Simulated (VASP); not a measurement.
# Core-hole spectrum of Mg3BiSb, part 2 of 4

Aim: an X-ray absorption edge of Mg3BiSb by the supercell core-hole method. The cell has space group P3m1, a computed entry that need not be the common form of this compound. The start is a computed cell from the Materials Project.

VASP 6.6.1, plane waves and PAW; the level of theory is named at each step.

So far. Step 2 (Relaxation): At LDA, with these data sets, the largest force is down to 0.0016 eV/Å.

## 3. Supercell without a hole

This step: r2SCAN; plane waves and PAW (Sb, Bi_d, Sb, Mg) (VASP 6.6.1).

System of this step: Mg3BiSb. The structure is trigonal, space group P3m1 (No. 156). The conventional cell has a = 4.664 Å, b = 4.664 Å, c = 7.360 Å, α = 90.00°, β = 90.00°, γ = 120.00°. Nearest to Sb lie 7 Mg at 2.87 to 3.15 Å. Bi has 7 Mg at 2.91 to 3.17 Å nearest. Mg has 3 Sb at 3.15 Å and 3 Bi at 3.17 Å nearest. Nearest to Mg lie 3 Sb at 2.87 Å and 1 Bi at 3.04 Å. Nearest to Mg lie 3 Bi at 2.91 Å and 1 Sb at 2.94 Å. Farther neighbours are not listed.

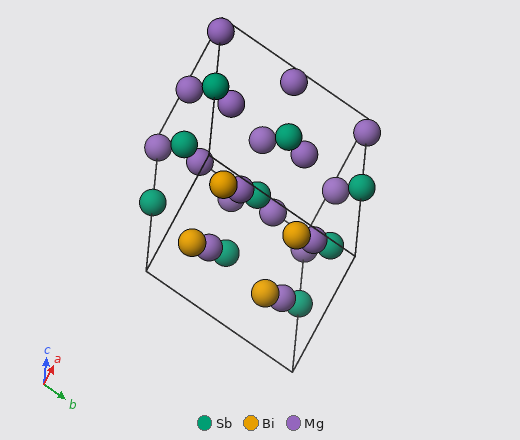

The cell of this step (antimony teal, bismuth orange, magnesium purple). Some periodic images of atoms are drawn too.

The cell without a hole gives, with ICORELEVEL = 1, the Kohn-Sham core levels of the initial state. It is a supercell, which puts a hole 7.4 Å from its nearest image.

Contents of INCAR:

```
SYSTEM = Mg3BiSb
PREC = Accurate
ENCUT = 400
EDIFF = 1E-06
NELM = 100
ISMEAR = 0
SIGMA = 0.05
LREAL = .FALSE.
ALGO = Normal
METAGGA = R2SCAN
LASPH = .TRUE.
NBANDS = 72
LWAVE = .FALSE.
LCHARG = .FALSE.
KPAR = 2
NCORE = 4
ICORELEVEL = 1
```

Contents of POSCAR:

```
Mg3BiSb
1.0
    9.3286809250      0.0000000000      0.0000000000
   -4.6643404626      8.0788746648      0.0000000000
    0.0000000000      0.0000000000      7.3603450000
Sb Bi Sb Mg
1 4 3 12
Direct
    0.3333333350      0.1666666650      0.2276015587
    0.1666666650      0.3333333350      0.7764624620
    0.1666666650      0.8333333350      0.7764624620
    0.6666666650      0.3333333350      0.7764624620
    0.6666666650      0.8333333350      0.7764624620
    0.3333333350      0.6666666650      0.2276015587
    0.8333333350      0.1666666650      0.2276015587
    0.8333333350      0.6666666650      0.2276015587
    0.0000000000      0.0000000000      0.0044207813
    0.0000000000      0.5000000000      0.0044207813
    0.5000000000      0.0000000000      0.0044207813
    0.5000000000      0.5000000000      0.0044207813
    0.1666666650      0.3333333350      0.3640768459
    0.1666666650      0.8333333350      0.3640768459
    0.6666666650      0.3333333350      0.3640768459
    0.6666666650      0.8333333350      0.3640768459
    0.3333333350      0.1666666650      0.6274383520
    0.3333333350      0.6666666650      0.6274383520
    0.8333333350      0.1666666650      0.6274383520
    0.8333333350      0.6666666650      0.6274383520
```

Contents of KPOINTS:

```
Automatic mesh
0
Gamma
3 3 3
0 0 0
```

PAW data sets: Sb, Bi_d, Sb and Mg (PBE family, release 64).

Run with:

```bash
> mpirun -np 8 vasp_std
```

Output:

```text
[banner, memory and clock lines left out]
running    8 mpi-ranks, on    1 nodes
 distrk:  each k-point on    4 cores,    2 groups
 distr:  one band on    4 cores,    1 groups

 POSCAR found type information on POSCAR SbBiSbMg
 POSCAR found :  4 types and      20 ions
|                                                                             |
|               ----> ADVICE to this user running VASP <----                  |
|                                                                             |
|     You have a (more or less) 'large supercell' and for larger cells it     |
|     might be more efficient to use real-space projection operators.         |
|     Therefore, try LREAL= Auto in the INCAR file.                           |
|     Mind: For very accurate calculation, you might also keep the            |
|     reciprocal projection scheme (i.e. LREAL=.FALSE.).                      |
|                                                                             |

 [... a notice as in an earlier step ...]

 LDA part: xc-table for (None), standard interpolation
 POSCAR, INCAR and KPOINTS ok, starting setup
 FFT: planning ... GRIDC
 FFT: planning ... GRID_SOFT
 FFT: planning ... GRID
 WAVECAR not read
 entering main loop
       N       E                     dE             d eps       ncg     rms          rms(c)
DAV:   1     0.405322937680E+03    0.40532E+03   -0.38684E+04  1152   0.108E+03
DAV:   2    -0.331525547211E+03   -0.73685E+03   -0.70338E+03  1120   0.284E+02
DAV:   3    -0.409881699090E+03   -0.78356E+02   -0.77298E+02  1248   0.115E+02
DAV:   4    -0.413069298398E+03   -0.31876E+01   -0.31798E+01  1208   0.253E+01
DAV:   5    -0.413214640094E+03   -0.14534E+00   -0.14533E+00  1424   0.500E+00    0.794E+00
DAV:   6    -0.394259002521E+03    0.18956E+02   -0.63824E+00  1120   0.138E+01    0.491E+00
DAV:   7    -0.394300768807E+03   -0.41766E-01   -0.17988E+00  1208   0.360E+00    0.237E+00
DAV:   8    -0.394364345518E+03   -0.63577E-01   -0.15299E-01  1160   0.171E+00    0.907E-01
DAV:   9    -0.394368798992E+03   -0.44535E-02   -0.25605E-02  1168   0.954E-01    0.179E-01
DAV:  10    -0.394368658933E+03    0.14006E-03   -0.29593E-03  1400   0.263E-01    0.488E-02
DAV:  11    -0.394368724619E+03   -0.65686E-04   -0.43916E-04  1216   0.755E-02    0.339E-02
DAV:  12    -0.394368751365E+03   -0.26746E-04   -0.44299E-05  1216   0.246E-02    0.992E-03
DAV:  13    -0.394368744810E+03    0.65543E-05   -0.10267E-05  1112   0.175E-02    0.575E-03
DAV:  14    -0.394368744128E+03    0.68265E-06   -0.18149E-06   864   0.357E-03
   1 F= -.39436874E+03 E0= -.39436874E+03  d E =-.153731E-10
```

The job ended after 3.5 min (8 MPI ranks of Intel Xeon Platinum 8375C at 2.90GHz (Ice Lake), shared host; peak memory 2 GiB; 27 min of CPU time).

Parts of OUTCAR (step 3):

```text
  LATTYP: Found a hexagonal cell.
 ALAT       =     9.3286809250
 C/A-ratio  =     0.7890016884

 Subroutine GETGRP returns: Found  6 space group operations
 (whereof  2 operations were pure point group operations)

The static configuration has the point symmetry C_1h.
 The point group associated with its full space group is C_3v.

 Found      7 irreducible k-points:

   k-points           NKPTS =      7   k-points in BZ     NKDIM =      7   number of bands    NBANDS=     72

   dimension x,y,z NGX =    64 NGY =   64 NGZ =   48
   dimension x,y,z NGXF=   128 NGYF=  128 NGZF=   96

   ENCUT  =  400.0 eV  29.40 Ry    5.42 a.u.  15.21 15.21 12.00*2*pi/ulx,y,z

   NELECT =     104.0000    total number of electrons

 the core state eigenenergies are
   1-  1s -30409.9026  2s  -4645.4044  2p  -4175.7198  3s   -914.3389  3p   -760.0283
       3d   -524.6807  4s   -147.3804  4p    -99.6271  4d    -29.5623
   2-  1s -90858.7337  2s -16362.8425  2p -14003.0119  3s  -3964.6712  3p  -3288.8058
       3d  -2612.4765  4s   -916.2429  4p   -693.6949  4d   -439.2721  4f   -159.1805
       5s   -156.4660  5p    -93.5547
   3-  1s -90858.7337  2s -16362.8425  2p -14003.0119  3s  -3964.6712  3p  -3288.8058
       3d  -2612.4765  4s   -916.2429  4p   -693.6949  4d   -439.2721  4f   -159.1805
       5s   -156.4660  5p    -93.5547
   4-  1s -90858.7337  2s -16362.8425  2p -14003.0119  3s  -3964.6712  3p  -3288.8058
       3d  -2612.4765  4s   -916.2429  4p   -693.6949  4d   -439.2721  4f   -159.1805
       5s   -156.4660  5p    -93.5547
   5-  1s -90858.7337  2s -16362.8425  2p -14003.0119  3s  -3964.6712  3p  -3288.8058
       3d  -2612.4765  4s   -916.2429  4p   -693.6949  4d   -439.2721  4f   -159.1805
       5s   -156.4660  5p    -93.5547
   6-  1s -30409.9026  2s  -4645.4045  2p  -4175.7199  3s   -914.3389  3p   -760.0283
       3d   -524.6807  4s   -147.3804  4p    -99.6272  4d    -29.5623
   7-  1s -30409.9026  2s  -4645.4045  2p  -4175.7199  3s   -914.3389  3p   -760.0283
       3d   -524.6807  4s   -147.3804  4p    -99.6272  4d    -29.5623
   8-  1s -30409.9026  2s  -4645.4045  2p  -4175.7199  3s   -914.3389  3p   -760.0283
       3d   -524.6807  4s   -147.3804  4p    -99.6272  4d    -29.5623
   9-  1s  -1275.5842  2s    -79.6701  2p    -45.7922
  10-  1s  -1275.5842  2s    -79.6701  2p    -45.7922
  11-  1s  -1275.5842  2s    -79.6701  2p    -45.7922
  12-  1s  -1275.5842  2s    -79.6701  2p    -45.7922
  13-  1s  -1274.4394  2s    -78.7935  2p    -44.9163
  14-  1s  -1274.4394  2s    -78.7935  2p    -44.9163
  15-  1s  -1274.4394  2s    -78.7935  2p    -44.9163
  16-  1s  -1274.4394  2s    -78.7935  2p    -44.9163
  17-  1s  -1274.3213  2s    -78.6973  2p    -44.8202
  18-  1s  -1274.3213  2s    -78.6973  2p    -44.8202
  19-  1s  -1274.3213  2s    -78.6973  2p    -44.8202
  20-  1s  -1274.3213  2s    -78.6973  2p    -44.8202

 E-fermi :   4.4692

 k-point     1 :       0.0000    0.0000    0.0000
  band No.  band energies     occupation
    ...
     48       3.3469      2.00000
     49       3.3469      2.00000
     50       3.8853      2.00000
     51       3.8853      2.00000
     52       4.2269      2.00000
     53       4.8829      0.00000
     54       4.8829      0.00000
     55       4.8829      0.00000
     56       5.0906      0.00000
     57       5.6646      0.00000
    ...

 k-point     2 :       0.3333    0.0000    0.0000
  band No.  band energies     occupation
    ...
     48       2.6223      2.00000
     49       2.9944      2.00000
     50       3.5056      2.00000
     51       3.8154      2.00000
     52       3.9577      2.00000
     53       5.2097      0.00000
     54       5.3446      0.00000
     55       5.3446      0.00000
     56       6.1355      0.00000
     57       6.3999      0.00000
    ...

  Total       -5.0370150     -5.0370150     -3.3111038      0.0000000      0.0000000     -0.0000000
  in kB      -14.5483769    -14.5483769     -9.5634391      0.0000000      0.0000000     -0.0000000
  external PRESSURE =     -12.8867310 kB  Pullay stress =       0.0000000 kB

  energy-cutoff  :      400.00
  volume of cell :      554.71
      direct lattice vectors                 reciprocal lattice vectors
     9.328680925  0.000000000  0.000000000     0.107196292  0.061889808  0.000000000
    -4.664340463  8.078874665  0.000000000     0.000000000  0.123779616  0.000000000
     0.000000000  0.000000000  7.360345000     0.000000000  0.000000000  0.135863197

 POSITION                                       TOTAL-FORCE (eV/Angst)
 -----------------------------------------------------------------------------------
      2.33217      1.34648      1.67523         0.000000     -0.000000      0.077177
     -0.00000      2.69296      5.71503        -0.000006      0.000003     -0.092461
     -2.33217      6.73240      5.71503         0.000000     -0.000007     -0.092461
      4.66434      2.69296      5.71503         0.000006      0.000003     -0.092461
      2.33217      6.73240      5.71503        -0.000000      0.000000     -0.092453
      0.00000      5.38592      1.67523         0.000000      0.000000      0.077177
      6.99651      1.34648      1.67523         0.000000     -0.000000      0.077177
      4.66434      5.38592      1.67523        -0.000000      0.000000      0.077177
      0.00000      0.00000      0.03254        -0.000000     -0.000000     -0.000280
     -2.33217      4.03944      0.03254         0.000000     -0.000000     -0.000280
      4.66434      0.00000      0.03254         0.000000     -0.000000     -0.000280
      2.33217      4.03944      0.03254        -0.000000      0.000000     -0.000280
     -0.00000      2.69296      2.67973         0.000000     -0.000000      0.008060
     -2.33217      6.73240      2.67973        -0.000000      0.000000      0.008060
      4.66434      2.69296      2.67973        -0.000000     -0.000000      0.008060
      2.33217      6.73240      2.67973         0.000000     -0.000000      0.008060
      2.33217      1.34648      4.61816         0.000000     -0.000000      0.007502
      0.00000      5.38592      4.61816         0.000000      0.000000      0.007502
      6.99651      1.34648      4.61816         0.000000     -0.000000      0.007502
      4.66434      5.38592      4.61816        -0.000000      0.000000      0.007502
 -----------------------------------------------------------------------------------
    total drift:                                0.000162     -0.000094     -0.014280

  FREE ENERGIE OF THE ION-ELECTRON SYSTEM (eV)
  ---------------------------------------------------
  free  energy   TOTEN  =      -394.3687441278 eV

  energy  without entropy=     -394.3687441278  energy(sigma->0) =     -394.36874413

[... 6 further parts left out ...]
```

The PAW data sets were made with PBE, which is usual practice but a small mismatch for other functionals.

Numbers from this step:

```yaml
free_energy_toten: -394.3687 eV
fermi_energy: 4.469 eV
pressure: -1.289 GPa
```

(Continued in part 3 of 4.)

[Lines on the potential files, build, host, timing and source positions are cut from VASP's logs without a mark.]

[Logs are printed without paths, hosts, clocks, repeated set-up lines and the standing remarks that a program may print on its own settings, such as how far it seeks lower states.]

[Hosts, paths, dates, database ids (printed as entryN), source tags and the programs' standing remarks are cut or masked in the printed files.]
